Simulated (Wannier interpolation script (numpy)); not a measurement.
# Pt: spin Hall effect against filling

Pt (space group Im3̄m, No. 229), with a = 3.168 Å. Bands with spin–orbit coupling from PBE in the unnamed code were turned into Wannier functions on 5 × 5 × 5 k-points and interpolated to 140 × 140 × 140 for the sum, with Fermi occupations at 100 K. Here σ^z_xy means spin along z carried along x by a field along y, in units of (ħ/e) S/cm; papers that use ħ/2e print twice the number. In this cubic crystal one number holds for every such set of perpendicular axes, up to the sign.

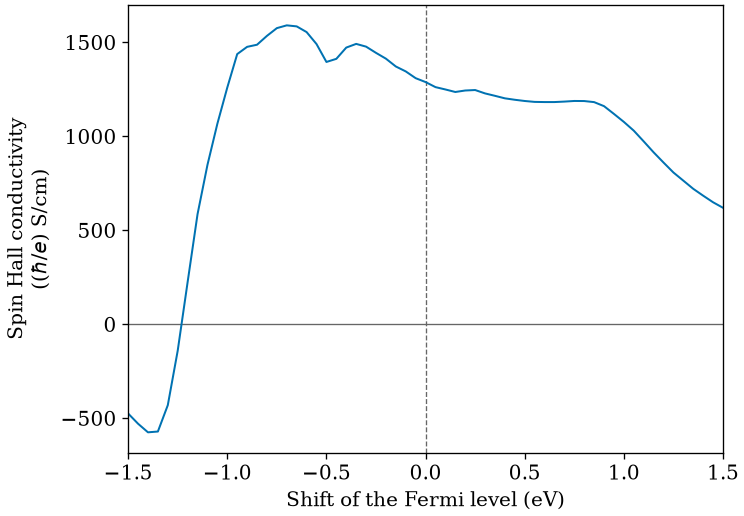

At the Fermi level the spin Hall conductivity is 1290 (ħ/e) S/cm. Within 0.1 eV to either side it stays between 1250 and 1350 (ħ/e) S/cm. The curve crosses zero at about −1.25 eV. The curve lies farthest from zero at −0.70 eV, with 1590 (ħ/e) S/cm. Other potentials or Wannier functions can move such values by a tenth or more. Small kinks in the curve can come from the finite mesh. Across the transition series the intrinsic value tends to be negative up to about half filling of the d shell and positive beyond. Pt, with 10 valence electrons, follows that rule. Moving along the axis means filling or emptying the same bands, so it only hints at what an alloy would do. Impurity scattering (skew scattering, side jump) isn't included. This is not the usual form of Pt, which has the space group Fm3̄m.

Values given without a source come from calculations.

The run (Wannier interpolation script, sums over meshes up to 140×140×140, PBE, spin-orbit, Pt, 1 atom, k-mesh 5×5×5, cutoff 420 eV) took 35 s on 4 threads of Arm Neoverse V1, shared host. The earlier runs whose files it reads are not counted.
